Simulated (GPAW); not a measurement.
RbBr (Fm-3m): ε∞ against the local-field cutoff

The size of the dielectric matrix of RbBr (Fm-3m) is raised step by step, on the same bands.

The structure is cubic, space group Fm-3m (No. 225). The conventional cell has a = 6.854 Å, b = 6.854 Å, c = 6.854 Å, α = 90.00°, β = 90.00°, γ = 90.00°. Rb on site a has 6 Br at 3.43 Å as nearest neighbours. Around Br on site b lie 6 Rb at 3.43 Å.

Method: GPAW 26.7.0, PBE, RPA, k-mesh 9×9×9, Lorentzian half width 0.15 eV.

Launch of the response step: `OMP_NUM_THREADS=1 python df.py`. The series took 3.7 min in all, its band step included, on 1 thread of Arm Neoverse V2 (shared host).

| cutoff (eV) | time of the step (s) | ε∞ |
| --- | --- | --- |
| 20 | 10 | 2.4142 |
| 40 | 11 | 2.3545 |
| 60 | 11 | 2.3539 |
| 100 | 18 | 2.3467 |
| 150 | 43 | ? |

The number of plane waves grows as cutoff^(3/2); a common extrapolation takes the result as linear in its inverse.

Working, on the rows shown:

| x = cutoff^(−3/2) (eV^−3/2) | y = ε∞ |
| --- | --- |
| 0.0111803 | 2.4142 |
| 0.00395285 | 2.3545 |
| 0.00215166 | 2.3539 |
| 0.001 | 2.3467 |

Means: x̄ = 0.0045712, ȳ = 2.3673. Σ(x − x̄)(y − ȳ) = 0.0004239, Σ(x − x̄)² = 6.267e-05. Slope = 0.0004239 / 6.267e-05 = 6.763; intercept = ȳ − slope · x̄ = 2.3364. The line misses the rows shown by at most 0.0086.

Problem. Fill in the last column of the withheld row.

Solution. At x = 0.00054433 the line gives y = 2.3401. The run gave 2.3450, so the extrapolation is off by 0.0049, 7 % of the range in the table. The law describes these rows poorly: it misses even the rows shown by over a tenth of the range.

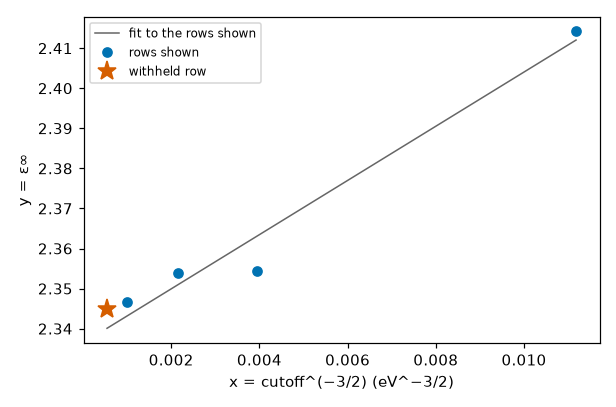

Refitted with all rows, the slope is 6.554 and the intercept 2.3382. The line reaches 2.338 at infinite cutoff, 0.3 % from the last run, while the last two runs differ by 0.07 %. ε∞ moves in steps as shells of reciprocal vectors enter, so the limit is good only to about the larger of these. The cell comes from an older database entry, whose edges can be off by a per cent or so. Excitons are left out; PBE gaps are as a rule too small. The values come from a sum over the points of one k-mesh and carry its error, which grows as the direct gap shrinks. Spin-orbit coupling is left out.
